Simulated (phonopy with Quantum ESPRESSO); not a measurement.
# BP: zone-centre modes as displacements

BP (space group P6₃mc, No. 186). Drawn is one of the zone-centre modes. The arrows give direction and relative size of each atom's displacement. Modes computed with LDA in Quantum ESPRESSO and phonopy from the forces in 1 × 1 × 1 supercells with displaced atoms (9 × 9 × 4 k-points for the unit cell).

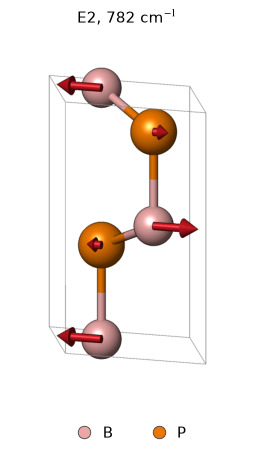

The E2 mode at 782 cm⁻¹ is twofold, so the motion can also point elsewhere; in it B has 76 % of the kinetic energy.

BP normally takes another structure (F4̄3m).

Run time: 41 s on 2 threads of Intel Xeon 6975P-C (Granite Rapids), shared host (Quantum ESPRESSO, forces on displaced supercells, LDA, BP, 4 atoms, k-mesh 9×9×4, supercell 1×1×1).

[This study's Quantum ESPRESSO runs used version 7.5.]
